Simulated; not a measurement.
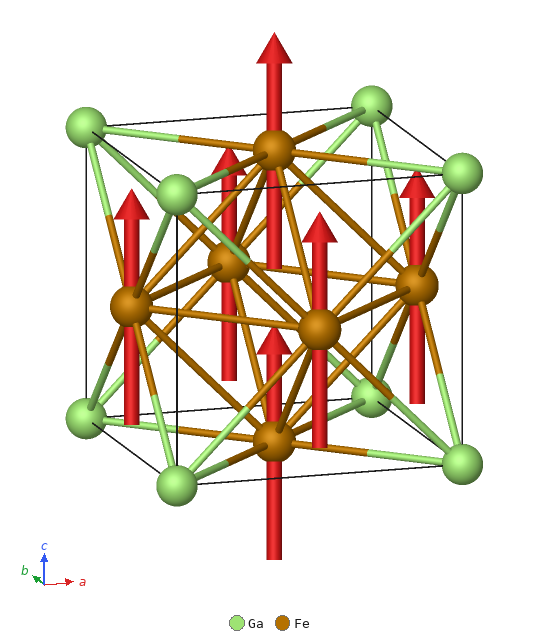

The crystal in a ball-and-stick representation, seen slightly off an axis. The simulation cell is outlined; an atom on or near a face, edge or corner is repeated at each equivalent position. Arrows are the site magnetic moments above 0.25 μB; longer means larger, and red and blue are up and down (without spin-orbit coupling the axis itself is arbitrary).

This is the state reached for GaFe$_{3}$. Level of theory and settings: DFT PBE, scalar-relativistic, plane waves, PAW, E_cut = 420 eV, k-mesh 10×10×10, Gaussian smearing of 0.05 eV, collinear spins.

Name the magnetic order and give the moments.

Ferromagnetic (within this cell). Site moments: 3 Fe +2.4 μB. The net spin moment of the whole cell is 7.1 μB.

The starting point was a structure as deposited in the Crystallography Open Database. Earlier steps of the study may have refined or changed the cell and positions. A calculation with the program used it as input.

At this level of theory the cell isn't at rest (stretched, at -6 GPa), so its distances can differ from those at equilibrium, the more so the softer the solid, and its magnetic state may change on relaxation.

Timing: the PBE single point behind this (4 atoms in its input) took 4.7 s on 4 threads of Intel Xeon Platinum 8488C (Sapphire Rapids), with a peak memory of 0.57 GiB. Command: `dft run input.yaml --threads 4 --pin off --max-ram 9216MiB --backend cpu --events-out ev --progress --plain --runs-dir out`. The host was shared with other jobs. The program was a development build.
